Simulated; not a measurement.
**Na2MoO4 (Fd-3m): Cs_Na, q = −1**

One charge state (−1) of a substitutional impurity in Na2MoO4 (Fd-3m), run in a cell of 56 host atoms with 1 Na taken out and 1 Cs put in.

Program: an electronic-structure code. Level of theory: plane-wave PAW DFT, PBEsol; relaxation and single points of a defect supercell at fixed charge in a uniform background. Results are calculated unless marked as measured.

### 1. The structure

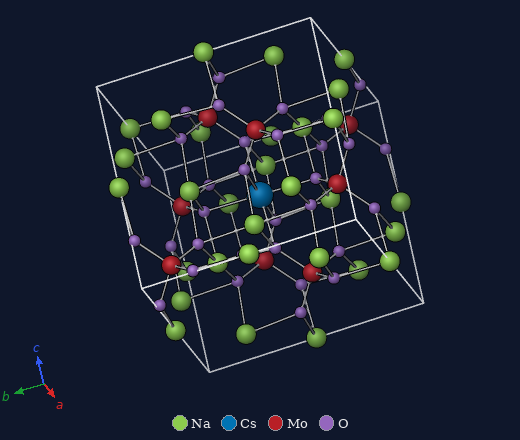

The starting structure, seen from a free direction (sodium green, caesium blue, molybdenum red, oxygen purple). Some periodic images of atoms are drawn too.

The cell holds 56 atoms: 15 Na, 1 Cs, 8 Mo and 32 O. Its edges and angles: a = 9.086 Å, b = 9.086 Å, c = 9.086 Å, α = 90.0°, β = 90.0°, γ = 90.0°. It derives from Na2MoO4 (space group Fd-3m). Nearest the centre at fractional (0.375, 0.625, 0.875): Cs14 at 0.00 Å, O25 at 2.39 Å, O44 at 2.39 Å, O34 at 2.39 Å, O54 at 2.39 Å, O50 at 2.39 Å, O30 at 2.39 Å, Na7 at 3.21 Å. The cell carries charge −1.

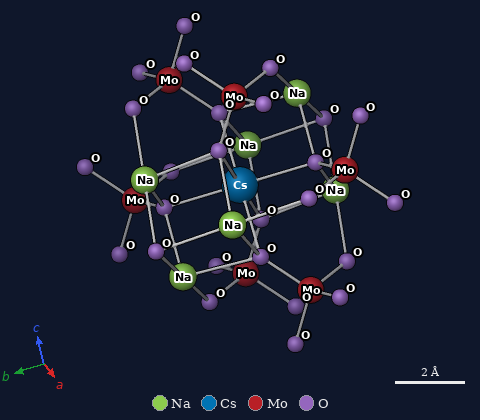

The atoms within 5 Å of the centre.

Known beforehand: the electronic dielectric constant, 2.94, and the static one, 6.43, from a response run on this crystal (DFPT, PBEsol) at that run's own cell.

The cell's shortest repeat is 9.1 Å.

Spin is on, and the cell's moment is fixed at 1 μB.

### 2. Relaxing the atoms, PBEsol

Each atom starts 0.05 Å or so off its site in a random direction: a symmetric start keeps its symmetry, and would miss off-centre moves and Jahn–Teller distortions. Forces are taken at one point at (¼, ¼, ¼). The cell holds 1 electron more than the neutral one, with a uniform background that keeps it neutral on the whole. The electron count is odd, so at least one spin is unpaired; this run locks the moment at 1 μB.

qm1_M1.relax/input.yaml reads:

```yaml
crystal:
  lattice:
    - [9.08573038, 0.0, 0.0]
    - [0.0, 9.08573038, 0.0]
    - [0.0, 0.0, 9.08573038]
  atoms:
    - { symbol: Na, position: [0.125, 0.125, 0.125] }
    - { symbol: Na, position: [0.125, 0.625, 0.625] }
    - { symbol: Na, position: [0.625, 0.125, 0.625] }
    - { symbol: Na, position: [0.625, 0.625, 0.125] }
    - { symbol: Na, position: [0.125, 0.375, 0.375] }
    - { symbol: Na, position: [0.125, 0.875, 0.875] }
    - { symbol: Na, position: [0.625, 0.375, 0.875] }
    - { symbol: Na, position: [0.625, 0.875, 0.375] }
    - { symbol: Na, position: [0.375, 0.375, 0.125] }
    - { symbol: Na, position: [0.375, 0.875, 0.625] }
    - { symbol: Na, position: [0.875, 0.375, 0.625] }
    - { symbol: Na, position: [0.875, 0.875, 0.125] }
    - { symbol: Na, position: [0.375, 0.125, 0.375] }
    - { symbol: Cs, position: [0.375, 0.625, 0.875] }
    - { symbol: Na, position: [0.875, 0.125, 0.875] }
    - { symbol: Na, position: [0.875, 0.625, 0.375] }
    - { symbol: Mo, position: [0.0, 0.0, 0.5] }
    - { symbol: Mo, position: [0.0, 0.5, 0.0] }
    - { symbol: Mo, position: [0.5, 0.0, 0.0] }
    - { symbol: Mo, position: [0.5, 0.5, 0.5] }
    - { symbol: Mo, position: [0.25, 0.25, 0.75] }
    - { symbol: Mo, position: [0.25, 0.75, 0.25] }
    - { symbol: Mo, position: [0.75, 0.25, 0.25] }
    - { symbol: Mo, position: [0.75, 0.75, 0.75] }
    - { symbol: O, position: [0.36275759, 0.36275759, 0.86275759] }
    - { symbol: O, position: [0.36275759, 0.86275759, 0.36275759] }
    - { symbol: O, position: [0.86275759, 0.36275759, 0.36275759] }
    - { symbol: O, position: [0.86275759, 0.86275759, 0.86275759] }
    - { symbol: O, position: [0.38724241, 0.11275759, 0.11275759] }
    - { symbol: O, position: [0.38724241, 0.61275759, 0.61275759] }
    - { symbol: O, position: [0.88724241, 0.11275759, 0.61275759] }
    - { symbol: O, position: [0.88724241, 0.61275759, 0.11275759] }
    - { symbol: O, position: [0.11275759, 0.11275759, 0.38724241] }
    - { symbol: O, position: [0.11275759, 0.61275759, 0.88724241] }
    - { symbol: O, position: [0.61275759, 0.11275759, 0.88724241] }
    - { symbol: O, position: [0.61275759, 0.61275759, 0.38724241] }
    - { symbol: O, position: [0.11275759, 0.38724241, 0.11275759] }
    - { symbol: O, position: [0.11275759, 0.88724241, 0.61275759] }
    - { symbol: O, position: [0.61275759, 0.38724241, 0.61275759] }
    - { symbol: O, position: [0.61275759, 0.88724241, 0.11275759] }
    - { symbol: O, position: [0.13724241, 0.13724241, 0.86275759] }
    - { symbol: O, position: [0.13724241, 0.63724241, 0.36275759] }
    - { symbol: O, position: [0.63724241, 0.13724241, 0.36275759] }
    - { symbol: O, position: [0.63724241, 0.63724241, 0.86275759] }
    - { symbol: O, position: [0.13724241, 0.36275759, 0.63724241] }
    - { symbol: O, position: [0.13724241, 0.86275759, 0.13724241] }
    - { symbol: O, position: [0.63724241, 0.36275759, 0.13724241] }
    - { symbol: O, position: [0.63724241, 0.86275759, 0.63724241] }
    - { symbol: O, position: [0.38724241, 0.38724241, 0.38724241] }
    - { symbol: O, position: [0.38724241, 0.88724241, 0.88724241] }
    - { symbol: O, position: [0.88724241, 0.38724241, 0.88724241] }
    - { symbol: O, position: [0.88724241, 0.88724241, 0.38724241] }
    - { symbol: O, position: [0.36275759, 0.13724241, 0.63724241] }
    - { symbol: O, position: [0.36275759, 0.63724241, 0.13724241] }
    - { symbol: O, position: [0.86275759, 0.13724241, 0.13724241] }
    - { symbol: O, position: [0.86275759, 0.63724241, 0.63724241] }
  host:
    repeats: [1, 1, 1]
    atoms:
      - { symbol: Na, position: [0.125, 0.125, 0.125] }
      - { symbol: Na, position: [0.125, 0.625, 0.625] }
      # ... 54 more atoms of the perfect host
total_charge: -1
basis:
  ecutwfc: 420
  xc_grid: 2
hamiltonian:
  xc: pbesol
kpoints:
  mp_grid: { grid: [1, 1, 1], shift: [0.25, 0.25, 0.25] }
magnetization:
  spin_polarized: true
  initial_magnetization: 1
  spin_locking: { lock_magnetization: hard }
scf:
  occupations: { method: fixed }
  max_iter: 100
output:
  forces: true
  charged_corrections:
    epsilon: 2.94
    static_epsilon: 6.43
    defect_position: [0.375, 0.625, 0.875]
relax:
  f_tol: 0.02
  max_steps: 80
  random_displacement: { amplitude: 0.05, seed: 3923 }
checkpoint:
  write: "../qm1_M1.relax.run"
  compress: false
  write_wavefunctions: true
  write_every: 100000
```

Run with:

```sh
> dft run input.yaml --threads 4 --pin off --max-ram 7536MiB --backend cpu --events-out ev --progress --plain --runs-dir out
```

Numbers of over 12 decimals in the logs are rounded to 6 here.

The log of the run:

```text
[... repeated set-up lines and file paths are left out, and long positions are rounded to six places ...]
Engine: dft, aarch64-unknown-linux-gnu
Pseudopotentials: kind: paw
Pseudopotential: Na, paw, valence charge 9, recommended cutoff 420 eV (normal), Na.paw
Pseudopotential: Cs, paw, valence charge 9, recommended cutoff 420 eV (normal), Cs.paw
Pseudopotential: Mo, paw, valence charge 14, recommended cutoff 420 eV (normal), Mo.paw
Pseudopotential: O, paw, valence charge 6, recommended cutoff 420 eV (normal), O.paw
Functional definition: PBEsol
  exchange = pbesol_x
  correlation = pbesol_c
Crystal: 56 atoms, lattice volume = 750.032 Å³
Basis set: ecut = 420 eV, 14771 PW (Γ), exchange–correlation on 128×128×128 points (8 copies of the dense FFT grid, shifted against one another)
Bands: 281, of which v1, the nominal top of the filled ones, is band 225 counted from 1 (224 counted from 0)
Symmetry: 1 space group operations
k-points: 1
Non-local potential: Na, projectors of the file, l = 0: 3, l = 1: 2, l = 2: 1
Non-local potential: Cs, projectors of the file, l = 0: 3, l = 1: 2, l = 2: 2, l = 3: 2
Non-local potential: Mo, projectors of the file, l = 0: 3, l = 1: 2, l = 2: 2, l = 3: 1
Non-local potential: O, projectors of the file, l = 0: 2, l = 1: 2, l = 2: 1
PAW form: soft (Blöchl's): semilocal exchange-correlation on the pseudo side does not see the compensation charge
PAW frozen core: Na, regenerated for the run's functional, and the local potential with it (the file was generated under x = pbe(κ = 0.804, μ = 0.219515), c = pbe(β = 0.066725))
PAW frozen core: Cs, regenerated for the run's functional, and the local potential with it (the file was generated under x = pbe(κ = 0.804, μ = 0.219515), c = pbe(β = 0.066725))
PAW frozen core: Mo, regenerated for the run's functional, and the local potential with it (the file was generated under x = pbe(κ = 0.804, μ = 0.219515), c = pbe(β = 0.066725))
PAW frozen core: O, regenerated for the run's functional, and the local potential with it (the file was generated under x = pbe(κ = 0.804, μ = 0.219515), c = pbe(β = 0.066725))
PAW one-centre angular grid: Na, 110 points (default); XC on 64 Gauss nodes
PAW one-centre angular grid: Cs, 194 points (default); XC on 64 Gauss nodes
PAW one-centre angular grid: Mo, 590 points (default); XC on 64 Gauss nodes
PAW one-centre angular grid: O, 110 points (default); XC on 64 Gauss nodes
Initial density: superposition of atomic densities (chi_scale 0.1, normalization cell, long waves kept (reshape's long-wave potential 0.07 eV rms))
Starting moments: Σ|m| = 1 μB on 56 of 56 sites
Initial wavefunctions: pseudopotential atomic-orbital guess
Functional: x = pbesol(κ = 0.804, μ = 0.123457), c = pbesol(β = 0.046)
[...]
Spin contamination: 0.0009 ħ² per cell (⟨S²⟩ above its minimum at these occupations)
Per-site moments (μB) at R_I (Å): [(0.000873041, 0.969021), (0.00123497, 0.961604), (0.00034318, 0.979006), [... 53 left out ...]
Free energy (F): -84874.138830 eV
Harris-Foulkes:  -84874.138832 eV  (|F-HF|=2.01e-6)
Internal energy: -84874.138830 eV  (E = F + TS)
E sigma→0 (E₀):  -84874.138830 eV
Fermi energy:    9.049646 (↑ 9.049646, ↓ 5.060998) eV
--- Per-component energies (eV) ---
  E_band       = -5203.635385
  E_kinetic    = 11079.761206
  E_local      = -40654.409299  (includes V_loc(G=0)·N_el)
  E_nonlocal   = 4466.926453
  E_hartree    = 14246.267835
  E_xc         = -4541.163521
  E_vxc        = -5691.047881  (∫ρ·V_xc dr)
  E_paw        = -38802.111927  (= ΣΔE_a)
  E_vpaw       = -2897.485740  (= ΣTr[D̂ρ^β])
  E_aug_tail   = 0.080187  (compensation charges beyond the density's cutoff)
  E_ewald      = -30673.257939
  E_core_change = 3.768174  (= ΣΔE_core)
  E_smearing   = -0.000000  (= −TS)
  E_closure    = 0.000000  (closes the sum)
  E_deformation_potential = -14.485154  (in the stress; not in F)
  Σ components = -84874.138830   (vs F -84874.138830, Δ=0.00e0)
--- Forces (eV/Å), atoms counted from 1 ---
  atom   1  Na     0.08323709     0.04492221     0.09788564
  atom   2  Na    -0.04951202     0.05932745    -0.18447912
  [... 3 atoms left out ...]
  atom   6  Na    -0.17071971     0.02684760     0.05234427
  [... 3 atoms left out ...]
  atom  10  Na    -0.00674964     0.19085856    -0.12066433
  [... 3 atoms left out ...]
  atom  14  Cs    -0.13160409    -0.08047060     0.04075538
  [... 10 atoms left out ...]
  atom  25  O      0.24552822    -0.48453398     0.43044969
  [... 4 atoms left out ...]
  atom  30  O      0.20132096    -0.25356003    -1.12746106
  [... 3 atoms left out ...]
  atom  34  O     -0.72914474    -0.05350102     0.04300176
  [... 9 atoms left out ...]
  atom  44  O      0.93137898     0.14275052    -0.05024714
  [... 5 atoms left out ...]
  atom  50  O     -0.15935457     0.59602277     0.06233108
  [... 3 atoms left out ...]
  atom  54  O     -0.22620171     0.28237461     1.21746679
  [... 2 atoms left out ...]
  max |Σ_I F_I| component: 2.31e-4 eV/Å
--- Charged-cell corrections in eV (Makov–Payne, q = -1.000 e, ε = 6.430) ---
  F (periodic)     = -84874.138830  (uncorrected; the corrections below are reported, never added to it)
  E_corr1          = +0.349668  (monopole, q²α_M/2εL)
  F Makov-Payne    = -84873.789162  (F + E_corr1; no measured alignment; for a localised charge, not one spread in a band: unchecked)
  no potential alignment in this run, which stands beside a crystal: run the host's input off dft write-host-input, and read the two finished runs by dft place-levels (neither reads a slab, a wire or a sheet, whose cell leaves a vacuum)
--- Band table (eV) ---
  k-point 0 ↑: bands = ["-55.5390", "-55.4873", "-55.4865", "-55.4854", [... 273 left out ...] "14.4152", "14.5265", "14.7327", "15.0037"]
  k-point 0 ↓: bands = ["-55.4613", "-55.4470", "-55.4343", "-55.4169", [... 273 left out ...] "14.4249", "14.5358", "14.7468", "15.0188"]
End of that report.
Error: did not converge after 100 iterations: dr2 = 2.10e-1 (threshold 1.00e-4), under the density mixer `msr1`, which `scf.mixing.algorithm: auto` chose by the deck's other keys (type `scf.mixing.algorithm: msr1` to keep it); [...]
[key lines of the parts left out:]
Magnetization: 1.0000 μB (225.0000 up, 224.0000 down)
```

It took 6 min on 4 threads of Arm Neoverse N1, shared host; peak memory 2.1 GiB.

No converged result was reached; the numbers in the log don't describe the system.

The program's message: “Error: did not converge after 100 iterations: dr2 = 2.10e-1 (threshold 1.00e-4), under the density mixer `msr1`, which `scf.mixing.algorithm: auto` chose by the deck's other keys (type `scf.mixing.alg …”

[end of part 1 of 3]

[Logs are printed without paths, hosts, clocks, repeated set-up lines and the standing remarks that a program may print on its own settings, such as how far it seeks lower states.]

[Hosts, paths, dates, database ids (printed as entryN), source tags and the programs' standing remarks are cut or masked in the printed files.]

[A defect's name tells the site on which it was built; relaxed atoms can leave that site.]

[For some hosts the program warned that the k-mesh of the response run may be too coarse for force constants and the static dielectric constant; such warnings are not shown here.]
